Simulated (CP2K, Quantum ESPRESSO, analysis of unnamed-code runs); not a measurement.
# LiF (Fm-3m):H_i (on a bond, by F), a ladder of methods on one cell (CP2K)

We place the charge-transition levels of H_i (on a bond, by F) in LiF (Fm-3m) with atom-centred orbitals, then repeat the energies at other levels of method to see what holds. Model: a cell of 64 host atoms with 1 H put in.

Method: CP2K Gaussian and plane waves DFT, PBEsol, SR-DZVP basis, GTH potentials; charged supercells in a uniform background, point-charge correction with alignment at far sites; the defect is named by its starting site, which the atom put in leaves on relaxing, at some charges or all; energies and band edges count from a defect-free reference that was run again at each level, in CP2K 2026.2.

## Step 1: The starting structure

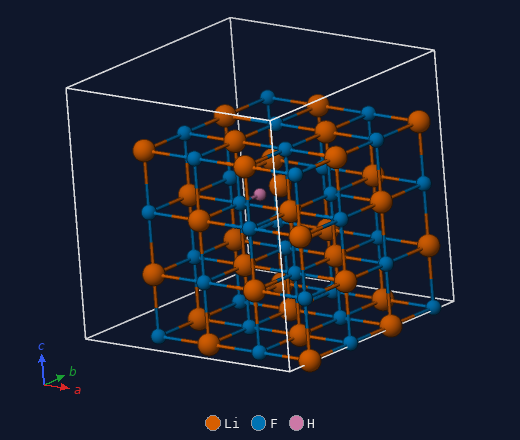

Start, viewed slightly off an axis; lithium orange, fluorine blue, hydrogen pink.

The cell holds 65 atoms: 32 Li, 32 F and 1 H. Cell: a = 8.167 Å, b = 8.167 Å, c = 8.167 Å, α = 90.0°, β = 90.0°, γ = 90.0°. It derives from LiF (space group Fm-3m). Nearest the centre at fractional (0.252, 0.621, 0.498): H65 at 0.00 Å, F31 at 1.00 Å, Li28 at 1.02 Å, Li25 at 2.25 Å, Li27 at 2.25 Å, Li19 at 2.25 Å, Li57 at 2.25 Å, F32 at 2.26 Å.

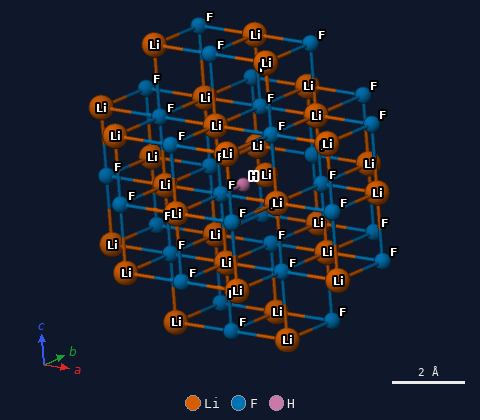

The atoms within 5 Å of the centre.

Known beforehand: the electronic dielectric constant, 2.08, and the static one, 9.41, from a response run on this crystal (DFPT, PBEsol, Quantum ESPRESSO) at that run's own cell.

The cell's shortest repeat is 8.2 Å.

The lattice is that of the generated start and is not relaxed at this level, so the cell is under some stress. The defect cells started from host positions that belonged to a slightly different cell and were relaxed from there (far atoms can keep part of that offset, which is not corrected); the defect-free reference was therefore run again, with its atoms relaxed in this cell from the symmetric sites after random displacements of about 0.02 Å, and all energies, band edges, site potentials and the largest displacements by state count from it. The distances above are those of the first positions.

## Step 2: Band edges

Levels are counted from the valence top, which comes from the defect-free supercell, zone centre alone; the energy of the host comes from the defect-free supercell at the defects' own k-points, so that the host's part of the sampling error cancels.

The reference run again (same program, basis, grids and k-point as the defect cells; input and log not shown here) gives a total energy of -27618.511 eV, 0.357 eV below the mismatched cell, a highest filled level at -0.681 eV and a lowest empty one at 7.820 eV on its own zero.

The gap at this level is 8.50 eV.

Test of the sampling: at the zone centre alone the host's energy lies 3 meV an atom above its value on a dense mesh of the primitive cell, both taken in plane waves, close enough for the relaxations.

## Step 3: Relaxing each charge state

Each state starts from the atoms near the defect displaced at random, so that no symmetry of the ideal site is imposed. An odd electron count needs spin polarisation, and the total moment is held fixed to keep the state apart from its neighbours in spin. Charge 0 is shown in full.

defect.inp reads:

```
&GLOBAL
  PROJECT defect
  RUN_TYPE GEO_OPT
  PRINT_LEVEL LOW
&END GLOBAL
&FORCE_EVAL
  METHOD QS
  &DFT
    BASIS_SET_FILE_NAME BASIS_MOLOPT
    POTENTIAL_FILE_NAME GTH_POTENTIALS
    UKS T
    MULTIPLICITY 2
    &MGRID
      CUTOFF 500
      REL_CUTOFF 45
      NGRIDS 5
    &END MGRID
    &QS
      METHOD GPW
      EPS_DEFAULT 1.0E-10
      EXTRAPOLATION USE_PREV_P
    &END QS
    &SCF
      SCF_GUESS ATOMIC
      EPS_SCF 1.0E-5
      MAX_SCF 150
      ADDED_MOS 16 16
      CHOLESKY OFF
      EPS_EIGVAL 1.0E-7
      &DIAGONALIZATION ON
        ALGORITHM STANDARD
      &END DIAGONALIZATION
      &MIXING ON
        METHOD BROYDEN_MIXING
        ALPHA 0.2
        BETA 1.5
        NBUFFER 8
      &END MIXING
      &SMEAR ON
        METHOD FERMI_DIRAC
        ELECTRONIC_TEMPERATURE [K] 116.045
        FIXED_MAGNETIC_MOMENT 1
      &END SMEAR
    &END SCF
    &XC
      &XC_FUNCTIONAL
        &GGA_X_PBE_SOL
        &END GGA_X_PBE_SOL
        &GGA_C_PBE_SOL
        &END GGA_C_PBE_SOL
      &END XC_FUNCTIONAL
    &END XC
    &PRINT
      &KPOINTS ON
      &END KPOINTS
      &MULLIKEN ON
        &EACH
          QS_SCF 0
          GEO_OPT 0
          CELL_OPT 0
          MD 0
        &END EACH
        ADD_LAST NUMERIC
      &END MULLIKEN
      &MO ON
        ENERGIES T
        OCCUPATION_NUMBERS T
        &EACH
          QS_SCF 0
          GEO_OPT 0
          CELL_OPT 0
          MD 0
        &END EACH
        ADD_LAST NUMERIC
      &END MO
      &E_DENSITY_CUBE ON
        STRIDE 2 2 2
        &EACH
          QS_SCF 0
          GEO_OPT 0
          CELL_OPT 0
          MD 0
        &END EACH
        ADD_LAST NUMERIC
      &END E_DENSITY_CUBE
      &V_HARTREE_CUBE ON
        STRIDE 2 2 2
        &EACH
          QS_SCF 0
          GEO_OPT 0
          CELL_OPT 0
          MD 0
        &END EACH
        ADD_LAST NUMERIC
      &END V_HARTREE_CUBE
    &END PRINT
  &END DFT
  &SUBSYS
    &CELL
      A 8.1668544000 0.0000000000 0.0000000000
      B 0.0000000000 8.1668544000 0.0000000000
      C 0.0000000000 0.0000000000 8.1668544000
      PERIODIC XYZ
    &END CELL
    &COORD
      Li  0.0385457281 0.0376028531 0.0384184000
      Li  0.0902414165 2.0531837474 2.0570453393
      Li  2.0912869000 0.0082906866 2.0696100233
      Li  2.0551257281 2.0529908531 0.0386724000
      F   0.0496965240 -0.0065933114 2.0380247808
      F   0.0379587281 2.0552528531 0.0385174000
      F   2.0541057281 0.0396088531 0.0383784000
      F   2.0811466085 2.0132961010 2.0518833966
      Li  0.0860558069 0.0477080881 4.0884856273
      Li  0.0719529018 2.0923246749 6.0839283123
      Li  2.0081501172 0.0419286191 6.1023944867
      Li  2.0153188525 2.0798242276 4.0878955295
      F   0.0850962341 0.0557470866 6.0897152096
      F   0.0400293652 2.0119469414 4.0455948550
      F   2.0112424518 0.0603478884 4.0856807100
      F   2.0339630384 2.0500585943 6.0410478326
      Li  0.0388637281 4.0688348531 0.0382994000
      Li  0.0602429079 6.0484473968 2.0303659556
      Li  2.0638586092 4.0554315495 2.0076499820
      Li  2.0800945433 6.0455530104 0.0206317572
      F   -0.0061274020 4.0589801252 2.0342697153
      F   0.0379167281 6.0872778531 0.0384344000
      F   2.0158672244 4.0418380285 0.0245604150
      F   2.0973903265 6.0700253203 2.0722194625
      Li  0.0687998560 4.0888487101 4.0347931621
      Li  0.0661096459 6.1172743204 6.0579361794
      Li  2.0763966675 4.1049830018 6.0593339226
      Li  2.0910321182 6.1199877461 4.0657813234
      F   -0.0085456164 4.0589967391 6.0726419309
      F   0.0766074939 6.1159978962 4.0840307634
      F   2.0263631071 4.1069664502 4.0492339677
      F   2.0861878652 6.0659203869 6.0546897433
      Li  4.0713957281 0.0380348531 0.0380434000
      Li  4.1071373689 2.0829153309 2.0711301700
      Li  6.0868087281 0.0383808531 2.0543214000
      Li  6.0875597281 2.0539128531 0.0382514000
      F   4.0869438675 0.0557494687 2.0986318712
      F   4.0700477281 2.0552018531 0.0383374000
      F   6.0860877281 0.0391208531 0.0384804000
      F   6.0860287281 2.0552398531 2.0545894000
      Li  4.1172209879 0.0186290523 4.0671314172
      Li  4.0783371432 2.0781529870 6.0446347853
      Li  6.0873107281 0.0387818531 6.0867204000
      Li  6.0881757281 2.0549828531 4.0702294000
      F   4.1124012552 0.0325380533 6.1121471099
      F   4.1094668528 2.0853578747 4.0648478671
      F   6.0864977281 0.0391288531 4.0705974000
      F   6.0860777281 2.0551998531 6.0865474000
      Li  4.0721327281 4.0688148531 0.0383654000
      Li  4.0955339767 6.1263658149 2.0713236926
      Li  6.0875427281 4.0697018531 2.0545974000
      Li  6.0875327281 6.0855148531 0.0388124000
      F   4.0633506831 4.0218815353 2.0604635401
      F   4.0700497281 6.0871518531 0.0384194000
      F   6.0860587281 4.0712208531 0.0384904000
      F   6.0861117281 6.0872908531 2.0545254000
      Li  4.0960245080 4.0734294588 4.0281272111
      Li  4.0326712118 6.1106849907 6.1052823143
      Li  6.0866647281 4.0701438531 6.0866654000
      Li  6.0723103491 6.1086588269 4.0285633253
      F   4.0805545645 4.0626450701 6.1346521757
      F   4.0916782201 6.1232364407 4.0977331438
      F   6.0919923787 4.0400410263 4.0319123206
      F   6.0861367281 6.0872568531 6.0866194000
      H   2.0492525301 5.0378696944 4.0335725036
    &END COORD
    &KIND Li
      BASIS_SET DZVP-MOLOPT-SR-GTH-q3
      POTENTIAL GTH-PBE-q3
    &END KIND
    &KIND F
      BASIS_SET DZVP-MOLOPT-SR-GTH-q7
      POTENTIAL GTH-PBE-q7
    &END KIND
    &KIND H
      BASIS_SET DZVP-MOLOPT-SR-GTH-q1
      POTENTIAL GTH-PBE-q1
    &END KIND
    &PRINT
      &ATOMIC_COORDINATES ON
      &END ATOMIC_COORDINATES
      &CELL ON
      &END CELL
    &END PRINT
  &END SUBSYS
  &PRINT
    &FORCES ON
    &END FORCES
  &END PRINT
&END FORCE_EVAL
&MOTION
  &GEO_OPT
    OPTIMIZER BFGS
    MAX_ITER 80
    MAX_FORCE [eV*angstrom^-1] 0.04
    RMS_FORCE [eV*angstrom^-1] 0.04
    MAX_DR 5.0E-2
    RMS_DR 3.0E-2
  &END GEO_OPT
  &PRINT
    &TRAJECTORY ON
    &END TRAJECTORY
    &CELL ON
    &END CELL
    &FORCES ON
    &END FORCES
    &RESTART OFF
    &END RESTART
    &RESTART_HISTORY OFF
    &END RESTART_HISTORY
  &END PRINT
&END MOTION
```

On the command line:

```console
> OMP_NUM_THREADS=1 cp2k.psmp -i defect.inp -o defect.out
```

Numbers of over 12 decimals in the logs are rounded to 6 here.

The log of the run:

```text
CP2K| version string:                                       CP2K version 2026.2
 CP2K| Input file name                                                defect.inp

[...]
GLOBAL| Basis set file name                                        BASIS_MOLOPT
 GLOBAL| Potential file name                                      GTH_POTENTIALS
[...]
GLOBAL| Project name                                                     defect
 GLOBAL| Run type                                                        GEO_OPT
[...]
GLOBAL| Total number of message passing processes                             1
 GLOBAL| Number of threads for this process                                    1
[...]
CELL| Volume [angstrom^3]:                                           544.708859
 CELL| Vector a [angstrom]:       8.167     0.000     0.000   |a| =     8.166854
 CELL| Vector b [angstrom]:       0.000     8.167     0.000   |b| =     8.166854
 CELL| Vector c [angstrom]:       0.000     0.000     8.167   |c| =     8.166854
 CELL| Angle (b,c), alpha [degree]:                                    90.000000
 CELL| Angle (a,c), beta  [degree]:                                    90.000000
 CELL| Angle (a,b), gamma [degree]:                                    90.000000
 CELL| Numerically orthorhombic:                                             YES
 CELL| Periodicity                                                           XYZ

[...]
TOTAL NUMBERS AND MAXIMUM NUMBERS

  Total number of            - Atomic kinds:                                   3
                             - Atoms:                                         65
                             - Shell sets:                                    65
                             - Shells:                                       291
                             - Primitive Cartesian functions:                325
                             - Cartesian basis functions:                    645
                             - Spherical basis functions:                    613

  Maximum angular momentum of- Orbital basis functions:                        2
                             - Local part of the GTH pseudopotential:          6
                             - Non-local part of the GTH pseudopotential:      0

 MODULE QUICKSTEP: ATOMIC COORDINATES IN ANGSTROM

   Atom Kind Element         X             Y             Z       Z(eff)     Mass
[... as in the input ...]

 SCF PARAMETERS         Density guess:                                    ATOMIC
                        --------------------------------------------------------
                        max_scf:                                             150
                        max_scf_history:                                       0
                        max_diis:                                              4
                        --------------------------------------------------------
                        eps_scf:                                        1.00E-05
                        eps_scf_history:                                0.00E+00
                        eps_diis:                                       1.00E-01
                        eps_eigval:                                     1.00E-07
                        --------------------------------------------------------
                        level_shift [a.u.]:                             0.000000
                        added MOs                                        16   16
                        --------------------------------------------------------
                        Mixing method:                            BROYDEN_MIXING
                                                charge density mixing in g-space
                        --------------------------------------------------------
                        Smear method:                                FERMI_DIRAC
                        Electronic temperature [K]:                        116.0
                        Electronic temperature [a.u.]:                  3.67E-04
                        Accuracy threshold:                             1.00E-10
                        Fixed magnetic moment set to:                        1.0
                        --------------------------------------------------------
                        No outer SCF

 BFGS| Use rational function optimization for step estimation:                NO
 BFGS| Use model Hessian for initial guess:                                  YES
 BFGS| Restart Hessian:                                                       NO
 BFGS| Trust radius:                                                       0.472

[...]
***                     STARTING GEOMETRY OPTIMIZATION                      ***
 ***                                   BFGS                                  ***
[...]
Extrapolation method: initial_guess

 Spin 1

 Number of electrons:                                                        161
 Number of occupied orbitals:                                                161
 Number of molecular orbitals:                                               177

 Spin 2

 Number of electrons:                                                        160
 Number of occupied orbitals:                                                160
[...]
***                    GEOMETRY OPTIMIZATION COMPLETED                      ***
[...]
write_final_structure: Optimization converged, writing XYZ file gladly:
  defect-FINAL-1_29.xyz

 write_final_structure: Optimization converged, writing CIF file gladly:
  defect-FINAL-1_29.cif

 write_final_structure: Done!

                    Reevaluating energy at the minimum

 Extrapolation method: previous_p

 Spin 1

 Number of electrons:                                                        161
 Number of occupied orbitals:                                                161
 Number of molecular orbitals:                                               177

 Spin 2

 Number of electrons:                                                        160
 Number of occupied orbitals:                                                160
 Number of molecular orbitals:                                               176

 Number of orbital functions:                                                613
 Number of independent orbital functions:                                    613

 SCF WAVEFUNCTION OPTIMIZATION

  Step     Update method    Convergence         Total energy    Change
  ------------------------------------------------------------------------------
     1 Broy./Diag. 0.20E+00     0.00001238     -1015.4010396829 -1.02E+03
     2 Broy./Diag. 0.20E+00     0.00000187     -1015.4008199199  2.20E-04

  *** SCF run converged in     2 steps ***

  Electronic density on regular grids:       -320.9999999827        0.0000000173
  Core density on regular grids:              320.9999999794       -0.0000000206
  Total charge density on r-space grids:       -0.0000000033
  Total charge density g-space grids:          -0.0000000033

  Overlap energy of the core charge distribution:               1.2e-13
  Self energy of the core charge distribution:              -2262.516571
  Core Hamiltonian energy:                                    592.069221
  Hartree energy:                                             861.837509
  Exchange-correlation energy:                               -206.790979
  Electronic entropic energy:                                  -0.000000
  Fermi energy:                                                 0.227921

  Total energy:                                             -1015.400820
  Total energy (extrapolated to T->0):                      -1015.400820

 MO| ALPHA EIGENVALUES AND OCCUPATION NUMBERS
 MO|
 MO|  Index      Eigenvalue [a.u.]        Eigenvalue [eV]             Occupation
 [... lower levels ...]
 MO|    152              -0.031931              -0.868884               1.000000
 MO|    153              -0.031746              -0.863865               1.000000
 MO|    154              -0.031701              -0.862615               1.000000
 MO|    155              -0.031644              -0.861064               1.000000
 MO|    156              -0.030293              -0.824303               1.000000
 MO|    157              -0.030255              -0.823281               1.000000
 MO|    158              -0.024289              -0.660940               1.000000
 MO|    159              -0.024239              -0.659575               1.000000
 MO|    160              -0.023918              -0.650834               1.000000
 MO|    161               0.101768               2.769249               1.000000
[...]
MO| Sum:                                                             161.000000
 MO| E(Fermi):            0.283873 a.u.          7.724577 eV
 MO| Band gap:            0.193822 a.u.          5.274176 eV

 MO| BETA EIGENVALUES AND OCCUPATION NUMBERS
 MO|
 MO|  Index      Eigenvalue [a.u.]        Eigenvalue [eV]             Occupation
 [... lower levels ...]
[...]
MO|    172               0.394722              10.740936               0.000000
 MO|    173               0.406454              11.060178               0.000000
 MO|    174               0.406725              11.067563               0.000000
 MO|    175               0.408778              11.123415               0.000000
 MO|    176               0.409251              11.136283               0.000000
 MO| Sum:                                                             160.000000
 MO| E(Fermi):            0.171970 a.u.          4.679533 eV
 MO| Band gap:            0.206174 a.u.          5.610289 eV

  Integrated spin density:                                          1.0000000000
  Integrated absolute spin density:                                 1.0229804228

 The sum of alpha and beta density is written in Cube    file format to the file:

 defect-ELECTRON_DENSITY-1_29.cube

 The spin density is written in Cube    file format to the file:

 defect-SPIN_DENSITY-1_29.cube

 !-----------------------------------------------------------------------------!
                     Mulliken Population Analysis

 #  Atom  Element  Kind  Atomic population (alpha,beta) Net charge  Spin moment
       1     Li       1         1.169108     1.160115     0.670776     0.008993
       2     Li       1         1.160963     1.162400     0.676637    -0.001437
       3     Li       1         1.135058     1.164774     0.700168    -0.029716
       4     Li       1         1.172580     1.169310     0.658110     0.003270
       5     F        2         3.836699     3.836623    -0.673322     0.000076
       6     F        2         3.836790     3.836931    -0.673721    -0.000141
       7     F        2         3.836283     3.836147    -0.672430     0.000136
       8     F        2         3.837954     3.838498    -0.676452    -0.000543
       9     Li       1         1.170615     1.168529     0.660857     0.002086
      10     Li       1         1.171613     1.159664     0.668723     0.011950
[...]
61     F        2         3.838069     3.838575    -0.676644    -0.000506
      62     F        2         3.830824     3.803116    -0.633941     0.027708
      63     F        2         3.838040     3.838335    -0.676376    -0.000295
      64     F        2         3.836844     3.836784    -0.673628     0.000060
      65     H        3         0.734217     0.129424     0.136360     0.604793
 # Total charge and spin      161.000000   160.000000    -0.000000     1.000000

 !-----------------------------------------------------------------------------!

 ENERGY| Total FORCE_EVAL ( QS ) energy [hartree]          -1015.400820
```

Elapsed: 3.5 h, on 1 thread of Arm Neoverse V2, shared host; peak memory 2.1 GiB.

The trajectory file begins after the first move, so step 0 below is not the start; the moves count from the displaced start. The last entry is the final structure solved once more.

(Part 1 of 2 ends here.)

[Logs are printed without paths, hosts, clocks, repeated set-up lines and the standing remarks that a program may print on its own settings, such as how far it seeks lower states.]

[Hosts, paths, dates, database ids (printed as entryN), source tags and the programs' standing remarks are cut or masked in the printed files.]

[For some hosts the program warned that the k-mesh of the response run may be too coarse for force constants and the static dielectric constant; such warnings are not shown here.]

[Charge tables in the logs are Mulliken or Hirshfeld populations, whose sizes and signs can differ; where basis functions stand at a vacancy, SIESTA counts their charge against the missing atom's valence.]

[In relaxation paths of CP2K, step 0 can be the structure after the first move, since the trajectory file begins there, and the last row can be the final structure solved once more.]

[This study's Quantum ESPRESSO runs used version 7.5.]
